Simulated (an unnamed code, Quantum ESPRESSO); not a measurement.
# MgS (Niningerite): converging a phonon run, part 2 of 5

Which settings are enough for the phonons of MgS (Niningerite)?

Quantum ESPRESSO 7.5; DFT PBE, scalar-relativistic, plane waves, PseudoDojo norm-conserving pseudopotentials.

So far. Step 2 (A first look): A gap of 2.8 eV opens on this mesh, so the crystal is taken as an insulator; the start stands at 1.2 GPa. Step 4 (Ground state): The cell stands at -0.01 GPa, close enough for phonons. The relaxed cell has a = 5.231 Å (conventional setting).

## Step 5: Zone-centre response

At q = 0 one unit cell holds all displacements; symmetry groups them into irreducible representations that are solved one by one. The response to a field gives ε∞ and the Born charges, which polar modes need.

File ph.in:

```
phonons
&INPUTPH
  prefix = 'x'
  outdir = './tmp'
  fildyn = 'g.dyn'
  tr2_ph = 1.0d-18
  epsil  = .true.
/
0.000000000000 0.000000000000 0.000000000000
```

On the command line:

```
OMP_NUM_THREADS=1 mpirun -n 2 ph.x -nk 2 -in ph.in > ph.out
```

The log of the run:

```text
[banners, grids, parts of the stress and lines that vanish by symmetry left out]
[banner, memory and clock lines left out]
Program PHONON v.7.5

     ./tmp/x.save/

     IMPORTANT: XC functional enforced from input :
     Exchange-correlation= PBE
                           (   1   4   3   4   0   0   0)
     Any further DFT definition will be discarded
     Please, verify this is what you really want

     G-vector sticks info

     Reading collected, re-writing distributed wavefunctions in ./tmp/

     Number and degeneracy of irreps per q-point
       N         xq(1)         xq(2)         xq(3)   N irreps
       1   0.000000000   0.000000000   0.000000000       2
        3   3

     Calculation of q =    0.0000000   0.0000000   0.0000000

     phonons

     bravais-lattice index     =            2
     lattice parameter (alat)  =       9.8858  a.u.
     unit-cell volume          =     241.5298 (a.u.)^3
     number of atoms/cell      =            2
     number of atomic types    =            2
     kinetic-energy cut-off    =      84.0000  Ry
     charge density cut-off    =     336.0000  Ry
     convergence threshold     =      1.0E-18
     beta                      =       0.7000
     number of iterations used =            4
     Exchange-correlation= PBE
                           (   1   4   3   4   0   0   0)

     celldm(1)=    9.88576  celldm(2)=    0.00000  celldm(3)=    0.00000
     celldm(4)=    0.00000  celldm(5)=    0.00000  celldm(6)=    0.00000

     crystal axes: (cart. coord. in units of alat)
               a(1) = ( -0.5000  0.0000  0.5000 )
               a(2) = (  0.0000  0.5000  0.5000 )
               a(3) = ( -0.5000  0.5000  0.0000 )

     reciprocal axes: (cart. coord. in units 2 pi/alat)
               b(1) = ( -1.0000 -1.0000  1.0000 )
               b(2) = (  1.0000  1.0000  1.0000 )
               b(3) = ( -1.0000  1.0000 -1.0000 )

     Atoms inside the unit cell:

     Cartesian axes

     site n.  atom      mass           positions (alat units)
        1  Mg     24.3050   tau(    1) = (    0.00000    0.00000    0.00000  )
        2  S      32.0600   tau(    2) = (   -0.50000    0.50000    0.50000  )

     Computing dynamical matrix for
                    q = (   0.0000000   0.0000000   0.0000000 )

     49 Sym.Ops. (with q -> -q+G )

     G cutoff =  831.7639  (  25101 G-vectors)     FFT grid: ( 45, 45, 45)
     number of k points=    29
                       cart. coord. in units 2pi/alat
        k(    1) = (   0.0000000   0.0000000   0.0000000), wk =   0.0039062
        k(    2) = (  -0.1250000   0.1250000  -0.1250000), wk =   0.0312500
        k(    3) = (  -0.2500000   0.2500000  -0.2500000), wk =   0.0312500
        [... further k-points left out ...]

     PseudoPot. # 1 for Mg read from file:
     ./pseudo/Mg.upf
     Pseudo is Norm-conserving, Zval = 10.0
     Using radial grid of 1510 points,  4 beta functions with:
                l(1) =   0
                l(2) =   0
                l(3) =   1
                l(4) =   1

     PseudoPot. # 2 for S  read from file:
     ./pseudo/S.upf
     Pseudo is Norm-conserving + core correction, Zval =  6.0
     Using radial grid of 1148 points,  6 beta functions with:
                l(1) =   0
                l(2) =   0
                l(3) =   1
                l(4) =   1
                l(5) =   2
                l(6) =   2

     Mode symmetry, O_h (m-3m)  point group:

     Electric field:
     Dielectric constant
     Born effective charges as d Force / d E

     Atomic displacements:
     There are    2 irreducible representations

     Representation     1      3 modes -  To be done

     Representation     2      3 modes -  To be done

     Alpha used in Ewald sum =   2.8000

     Electric Fields Calculation

      iter #   1   av.it.:   6.5
      thresh= 1.000E-02 alpha_mix =  0.700 |ddv_scf|^2 =  8.938E-08

      iter #   2   av.it.:  12.4
      thresh= 2.990E-05 alpha_mix =  0.700 |ddv_scf|^2 =  1.189E-08

      iter #   3   av.it.:  12.1
      thresh= 1.090E-05 alpha_mix =  0.700 |ddv_scf|^2 =  2.811E-10

      iter #   4   av.it.:  11.9
      thresh= 1.677E-06 alpha_mix =  0.700 |ddv_scf|^2 =  9.914E-13

      iter #   5   av.it.:  12.4
      thresh= 9.957E-08 alpha_mix =  0.700 |ddv_scf|^2 =  1.168E-14

      iter #   6   av.it.:  12.4
      thresh= 1.081E-08 alpha_mix =  0.700 |ddv_scf|^2 =  1.022E-16

      iter #   7   av.it.:  12.6
      thresh= 1.011E-09 alpha_mix =  0.700 |ddv_scf|^2 =  3.078E-18

      iter #   8   av.it.:  12.7
      thresh= 1.754E-10 alpha_mix =  0.700 |ddv_scf|^2 =  3.798E-20

     End of electric fields calculation

          Dielectric constant in cartesian axis

          (       5.469734369       0.000000000       0.000000000 )
          (       0.000000000       5.469734369      -0.000000000 )
          (       0.000000000      -0.000000000       5.469734369 )

          Effective charges (d Force / dE) in cartesian axis without acoustic sum rule applied (asr)

           atom    1  Mg    Mean Z*:        2.35131
      Ex  (        2.35131       -0.00000       -0.00000 )
      Ey  (       -0.00000        2.35131        0.00000 )
      Ez  (       -0.00000        0.00000        2.35131 )
           atom    2  S     Mean Z*:       -2.36014
      Ex  (       -2.36014        0.00000        0.00000 )
      Ey  (        0.00000       -2.36014        0.00000 )
      Ez  (        0.00000       -0.00000       -2.36014 )

          Effective charges Sum: Mean:       -0.00883
             -0.00883        0.00000       -0.00000
              0.00000       -0.00883        0.00000
              0.00000        0.00000       -0.00883

          Effective charges (d Force / dE) in cartesian axis with asr applied:
           atom    1  Mg    Mean Z*:        2.35573
      E*x (        2.35573       -0.00000       -0.00000 )
      E*y (       -0.00000        2.35573        0.00000 )
      E*z (       -0.00000        0.00000        2.35573 )
           atom    2  S     Mean Z*:       -2.35573
      E*x (       -2.35573        0.00000        0.00000 )
      E*y (        0.00000       -2.35573       -0.00000 )
      E*z (        0.00000       -0.00000       -2.35573 )

     Representation #   1 modes #   1   2   3

     Self-consistent Calculation

      iter #   1   av.it.:   6.8
      thresh= 1.000E-02 alpha_mix =  0.700 |ddv_scf|^2 =  1.161E-07

      iter #   2   av.it.:  12.7
      thresh= 3.407E-05 alpha_mix =  0.700 |ddv_scf|^2 =  1.259E-08

      iter #   3   av.it.:  12.6
      thresh= 1.122E-05 alpha_mix =  0.700 |ddv_scf|^2 =  1.380E-10

      iter #   4   av.it.:  12.4
      thresh= 1.175E-06 alpha_mix =  0.700 |ddv_scf|^2 =  4.618E-13

      iter #   5   av.it.:  12.9
      thresh= 6.796E-08 alpha_mix =  0.700 |ddv_scf|^2 =  9.788E-15

      iter #   6   av.it.:  12.0
      thresh= 9.893E-09 alpha_mix =  0.700 |ddv_scf|^2 =  5.125E-17

[...]
End of self-consistent calculation

     Convergence has been achieved

     Representation #   2 modes #   4   5   6

     Self-consistent Calculation

[...]
iter #   2   av.it.:  13.2
      thresh= 1.245E-04 alpha_mix =  0.700 |ddv_scf|^2 =  3.247E-08

      iter #   3   av.it.:  13.0
      thresh= 1.802E-05 alpha_mix =  0.700 |ddv_scf|^2 =  3.085E-09

      iter #   4   av.it.:  12.8
      thresh= 5.554E-06 alpha_mix =  0.700 |ddv_scf|^2 =  1.106E-10

      iter #   5   av.it.:  12.2
      thresh= 1.052E-06 alpha_mix =  0.700 |ddv_scf|^2 =  4.514E-13

      iter #   6   av.it.:  13.2
      thresh= 6.719E-08 alpha_mix =  0.700 |ddv_scf|^2 =  1.598E-15

      iter #   7   av.it.:  12.6
      thresh= 3.997E-09 alpha_mix =  0.700 |ddv_scf|^2 =  1.307E-16

      iter #   8   av.it.:  12.9
      thresh= 1.143E-09 alpha_mix =  0.700 |ddv_scf|^2 =  3.744E-19

     End of self-consistent calculation

     Convergence has been achieved

     Number of q in the star =    1
     List of q in the star:
          1   0.000000000   0.000000000   0.000000000

          Dielectric constant in cartesian axis

          (       5.469734369       0.000000000       0.000000000 )
          (       0.000000000       5.469734369      -0.000000000 )
          (       0.000000000      -0.000000000       5.469734369 )

          Effective charges (d Force / dE) in cartesian axis without acoustic sum rule applied (asr)

           atom    1  Mg    Mean Z*:        2.35131
      Ex  (        2.35131       -0.00000       -0.00000 )
      Ey  (       -0.00000        2.35131        0.00000 )
      Ez  (       -0.00000        0.00000        2.35131 )
           atom    2  S     Mean Z*:       -2.36014
      Ex  (       -2.36014        0.00000        0.00000 )
      Ey  (        0.00000       -2.36014        0.00000 )
      Ez  (        0.00000       -0.00000       -2.36014 )

          Effective charges Sum: Mean:       -0.00883
             -0.00883        0.00000       -0.00000
              0.00000       -0.00883        0.00000
              0.00000        0.00000       -0.00883

          Effective charges (d Force / dE) in cartesian axis with asr applied:
           atom    1  Mg    Mean Z*:        2.35573
      E*x (        2.35573       -0.00000       -0.00000 )
      E*y (       -0.00000        2.35573        0.00000 )
      E*z (       -0.00000        0.00000        2.35573 )
           atom    2  S     Mean Z*:       -2.35573
      E*x (       -2.35573        0.00000        0.00000 )
      E*y (        0.00000       -2.35573       -0.00000 )
      E*z (        0.00000       -0.00000       -2.35573 )

     Diagonalizing the dynamical matrix

     q = (    0.000000000   0.000000000   0.000000000 )

 **************************************************************************
     freq (    1) =       1.377508 [THz] =      45.948726 [cm-1]
     freq (    2) =       1.377508 [THz] =      45.948726 [cm-1]
     freq (    3) =       1.377508 [THz] =      45.948726 [cm-1]
     freq (    4) =       6.918025 [THz] =     230.760472 [cm-1]
     freq (    5) =       6.918025 [THz] =     230.760472 [cm-1]
     freq (    6) =       6.918025 [THz] =     230.760472 [cm-1]
 **************************************************************************

     Mode symmetry, O_h (m-3m)  point group:

     freq (   1-   3) =         45.9  [cm-1]   --> T_1u G_15  G_4- I
     freq (   4-   6) =        230.8  [cm-1]   --> T_1u G_15  G_4- I
```

Numbers from this step:

```yaml
miss_of_the_charge_sum_rule: 0.008830 e
largest_acoustic_frequency_at_the_zone_centre_before_the_sum_rule: 45.95 cm⁻¹
highest_optical_zone_centre_mode_no_lo_to_term: 230.8 cm⁻¹
lowest_optical_zone_centre_mode: 230.8 cm⁻¹
mean_high_frequency_dielectric_constant: 5.470
largest_born_charge_in_size_third_of_the_trace: 2.360 e
```

Born charge (rows field, columns displacement), before the sum rule (e), principal values of the symmetric part by kind of site:

```tsv
atom	atoms with these values	low	middle	high	mean
Mg1	1	2.35	2.35	2.35	2.35
S2	1	-2.36	-2.36	-2.36	-2.36
```

In full for Mg1:

```
2.35 0.00 0.00
0.00 2.35 0.00
0.00 0.00 2.35
```

High-frequency dielectric tensor:

```
5.47 0.00 0.00
0.00 5.47 0.00
0.00 0.00 5.47
```

The acoustic modes at Γ come out as far as 46.0 cm⁻¹ from zero, where they should vanish, a sizeable error of basis and grid; the Born charges miss their sum rule by 0.0088 e, which is good.

## Step 6: Modes with the sum rule

A rigid shift of the crystal must cost nothing, but grids and finite bases break this; the acoustic sum rule is imposed before the matrix is diagonalised again. With Born charges the intensities follow, and the static dielectric tensor.

File dynmat.in:

```
&INPUT
  fildyn = 'g.dyn'
  asr    = 'simple'
  fileig = 'dynmat.eig'
  lperm  = .true.
/
```

On the command line:

```
dynmat.x -in dynmat.in > dynmat.out
```

The log of the run:

```text
[banner, memory and clock lines left out]
Program DYNMAT v.7.5

     Reading Dynamical Matrix from file g.dyn
     ...Force constants read
     ...epsilon and Z* read
     A direction for q was not specified:TO-LO splitting will be absent

     Polarizability (A^3 units)
     multiply by 0.401621 for Clausius-Mossotti correction
        12.730517    0.000000    0.000000
         0.000000   12.730517   -0.000000
         0.000000   -0.000000   12.730517

     IR activities are in (D/A)^2/amu units

# mode   [cm-1]    [THz]      IR
    1     -0.00   -0.0000    0.0000
    2      0.00    0.0000    0.0000
    3      0.00    0.0000    0.0000
    4    223.99    6.7150    9.2612
    5    223.99    6.7150    9.2612
    6    223.99    6.7150    9.2612

Electronic dielectric permittivity tensor (relative, adimensional)
         5.469734    0.000000    0.000000
         0.000000    5.469734   -0.000000
         0.000000   -0.000000    5.469734

 ... with zone-center polar mode contributions
        16.469938   -0.000000    0.000000
        -0.000000   16.469938    0.000000
         0.000000    0.000000   16.469938
```

Read from the output:

| Item | Value |
| --- | --- |
| highest optical zone-centre mode (no LO-TO term) | 224.0 cm⁻¹ |
| lowest optical zone-centre mode | 224.0 cm⁻¹ |
| mean static dielectric constant | 16.47 |

Unit eigenvectors of the mass-weighted matrix after the sum rule; no LO-TO term. The modes at Γ (shares of kinetic energy by element, %):

```tsv
mode	frequency (cm⁻¹)	symmetry	Mg %	S %
1	0.0	acoustic	43	57
2	0.0	acoustic	43	57
3	0.0	acoustic	43	57
4	224.0	T1u	57	43
5	224.0	T1u	57	43
6	224.0	T1u	57	43
```

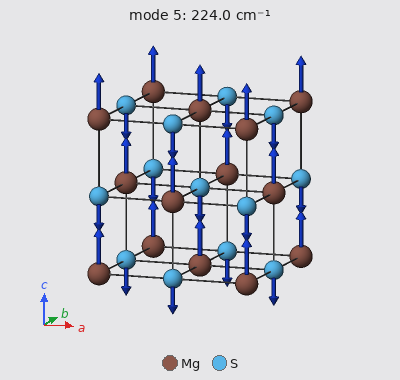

Displacement patterns of mode 5 at Γ; arrows are exaggerated. Some periodic images of atoms are drawn too.

Degenerate modes summed, no LO-TO term. Lines of the infrared spectrum (strongest = 100):

```tsv
position (cm⁻¹)	lines merged	label	IR intensity, relative
224	3	T1u	100
```

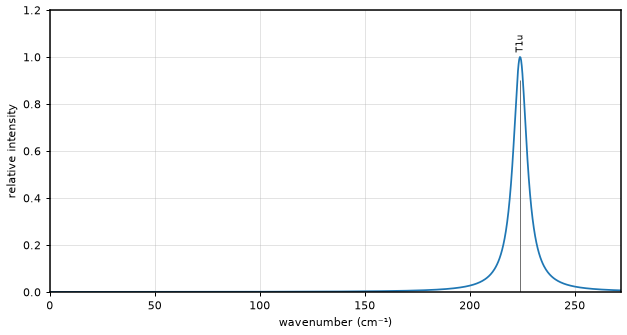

The infrared spectrum, broadened with Lorentzians of width 8 cm⁻¹; bars mark the lines.

Static dielectric tensor (ions relaxed, fixed cell):

```
16.47  0.00  0.00
 0.00 16.47  0.00
 0.00  0.00 16.47
```

The rule also moves an optical mode by 6.8 cm⁻¹.

## Step 7: Modes along a direction of q (1 0 0)

A longitudinal polar mode sets up a macroscopic field that stiffens it; the term hangs on the direction from which q goes to zero.

File dynmat.in:

```
&INPUT
  fildyn = 'g.dyn'
  asr    = 'simple'
  fileig = 'dynmat.eig'
  q(1)   = 1.0
  q(2)   = 0.0
  q(3)   = 0.0
/
```

On the command line:

```
dynmat.x -in dynmat.in > dynmat.out
```

The log of the run:

```text
[banner, memory and clock lines left out]
Program DYNMAT v.7.5

     Reading Dynamical Matrix from file g.dyn
     ...Force constants read
     ...epsilon and Z* read

     Polarizability (A^3 units)
     multiply by 0.401621 for Clausius-Mossotti correction
        12.730517    0.000000    0.000000
         0.000000   12.730517   -0.000000
         0.000000   -0.000000   12.730517

     IR activities are in (D/A)^2/amu units

# mode   [cm-1]    [THz]      IR
    1     -0.00   -0.0000    0.0000
    2      0.00    0.0000    0.0000
    3      0.00    0.0000    0.0000
    4    223.99    6.7150    9.2612
    5    223.99    6.7150    9.2612
    6    388.68   11.6522    9.2612
```

Numbers from this step:

```yaml
highest_mode_moved_by_the_lo_to_term: 388.7 cm⁻¹
```

Zone-centre frequencies as printed; negative means imaginary. Modes:

```tsv
mode	frequency (cm⁻¹)
1	0
2	0
3	0
4	224
5	224
6	388.7
```

The field moves one mode, from 224 to 389 cm⁻¹; the others stay.

## Step 8: Ground state, cutoff 29 Ry

Energy, stress and frequencies converge at unlike rates, so the cutoff is scanned on the frequencies themselves.

File scf.in:

```
&CONTROL
  calculation = 'scf'
  prefix      = 'x'
  outdir      = './tmp'
  pseudo_dir  = './pseudo'
  tprnfor     = .true.
  tstress     = .true.
/
&SYSTEM
  ibrav       = 2
  celldm(1)   = 9.88576446
  nat         = 2
  ntyp        = 2
  ecutwfc     = 29.0
  occupations = 'fixed'
  nbnd        = 10
/
&ELECTRONS
  conv_thr         = 1.0d-12
  mixing_beta      = 0.7
  electron_maxstep = 100
/
ATOMIC_SPECIES
 Mg     24.3050  Mg.upf
 S      32.0600  S.upf
ATOMIC_POSITIONS crystal
 Mg     0.000000000   0.000000000   0.000000000
 S      0.500000000   0.500000000   0.500000000
K_POINTS automatic
 8 8 8 0 0 0
```

On the command line:

```
OMP_NUM_THREADS=1 mpirun -n 2 pw.x -nk 2 -in scf.in > scf.out
```

The log of the run:

```text
[banners, grids, parts of the stress and lines that vanish by symmetry left out]
[banner, memory and clock lines left out]
Program PWSCF v.7.5

[...]
kinetic-energy cutoff     =      29.0000  Ry
     charge density cutoff     =     116.0000  Ry
     scf convergence threshold =      1.0E-12
[...]
Exchange-correlation= PBE
                           (   1   4   3   4   0   0   0)
[...]
48 Sym. Ops., with inversion, found
[...]
number of k points=    29
[...]
End of self-consistent calculation
[...]
highest occupied, lowest unoccupied level (ev):     6.4522    8.2705
!    total energy              =    -136.55709108 Ry
[...]
convergence has been achieved in   9 iterations
[...]
atom    1 type  1   force =    -0.00000000   -0.00000000    0.00000000
     atom    2 type  2   force =     0.00000000    0.00000000   -0.00000000
     Total force =     0.000000     Total SCF correction =     0.000000
[...]
total   stress  (Ry/bohr**3)                   (kbar)     P=    -5692.21
[...]
XML data file, charge density, pseudopotentials, collected wavefunctions
```

## Step 9: Linear response at Γ, cutoff 29 Ry

It starts from a fresh copy of the ground state of step 8.

ph.in: that of step 5 with these lines changed.

```diff
@@ -4,3 +4,3 @@
   outdir = './tmp'
-  fildyn = 'g.dyn'
+  fildyn = 's.dyn'
   tr2_ph = 1.0d-18
```

On the command line:

```
OMP_NUM_THREADS=1 mpirun -n 2 ph.x -nk 2 -in ph.in > ph.out
```

The log of the run:

```text
[banners, grids, parts of the stress and lines that vanish by symmetry left out]
[banner, memory and clock lines left out]
Program PHONON v.7.5

[...]
Exchange-correlation= PBE
                           (   1   4   3   4   0   0   0)
[...]
kinetic-energy cut-off    =      29.0000  Ry
     charge density cut-off    =     116.0000  Ry
     convergence threshold     =      1.0E-18
[...]
Exchange-correlation= PBE
                           (   1   4   3   4   0   0   0)
[...]
q = (   0.0000000   0.0000000   0.0000000 )
     49 Sym.Ops. (with q -> -q+G )
     G cutoff =  287.1566  (   5029 G-vectors)     FFT grid: ( 24, 24, 24)
     number of k points=    29
[...]
Mode symmetry, O_h (m-3m)  point group:
[...]
Dielectric constant
[...]
End of electric fields calculation
          Dielectric constant in cartesian axis
          (       5.983720687       0.000000000       0.000000000 )
[...]
Ey  (       -0.00000        3.14448        0.00000 )
      Ez  (       -0.00000        0.00000        3.14448 )
           atom    2  S     Mean Z*:       -2.49065
      Ex  (       -2.49065       -0.00000        0.00000 )
      Ey  (       -0.00000       -2.49065       -0.00000 )
      Ez  (        0.00000       -0.00000       -2.49065 )
          Effective charges Sum: Mean:        0.65383
[...]
Effective charges (d Force / dE) in cartesian axis with asr applied:
           atom    1  Mg    Mean Z*:        2.81757
[...]
atom    2  S     Mean Z*:       -2.81757
[...]
q = (    0.000000000   0.000000000   0.000000000 )
[...]
freq (    1) =       2.002965 [THz] =      66.811711 [cm-1]
     freq (    2) =       2.002965 [THz] =      66.811711 [cm-1]
     freq (    3) =       2.002965 [THz] =      66.811711 [cm-1]
     freq (    4) =       7.996365 [THz] =     266.730021 [cm-1]
     freq (    5) =       7.996365 [THz] =     266.730021 [cm-1]
     freq (    6) =       7.996365 [THz] =     266.730021 [cm-1]
[...]
Mode symmetry, O_h (m-3m)  point group:
     freq (   1-   3) =         66.8  [cm-1]   --> T_1u G_15  G_4- I
     freq (   4-   6) =        266.7  [cm-1]   --> T_1u G_15  G_4- I
```

## Step 10: Self-consistent run for the response, cutoff 42 Ry

scf.in: that of step 8 with these lines changed.

```diff
@@ -13,3 +13,3 @@
   ntyp        = 2
-  ecutwfc     = 29.0
+  ecutwfc     = 42.0
   occupations = 'fixed'
```

On the command line:

```
OMP_NUM_THREADS=1 mpirun -n 2 pw.x -nk 2 -in scf.in > scf.out
```

The log of the run:

```text
[banners, grids, parts of the stress and lines that vanish by symmetry left out]
[banner, memory and clock lines left out]
Program PWSCF v.7.5

[...]
kinetic-energy cutoff     =      42.0000  Ry
     charge density cutoff     =     168.0000  Ry
     scf convergence threshold =      1.0E-12
[...]
Exchange-correlation= PBE
                           (   1   4   3   4   0   0   0)
[...]
48 Sym. Ops., with inversion, found
[...]
number of k points=    29
[...]
End of self-consistent calculation
[...]
highest occupied, lowest unoccupied level (ev):     6.2629    8.7527
!    total energy              =    -140.11331907 Ry
[...]
convergence has been achieved in  10 iterations
[...]
atom    1 type  1   force =     0.00000000    0.00000000   -0.00000000
     atom    2 type  2   force =     0.00000000   -0.00000000    0.00000000
     Total force =     0.000000     Total SCF correction =     0.000000
[...]
total   stress  (Ry/bohr**3)                   (kbar)     P=    -2137.62
[...]
XML data file, charge density, pseudopotentials, collected wavefunctions
```

(Continued in part 3 of 5.)

[Host names and launcher messages were left out of these logs when they were recorded.]

[Logs are printed without paths, hosts, clocks, repeated set-up lines and the standing remarks that a program may print on its own settings, such as how far it seeks lower states.]

[Hosts, paths, dates, database ids (printed as entryN), source tags and the programs' standing remarks are cut or masked in the printed files.]
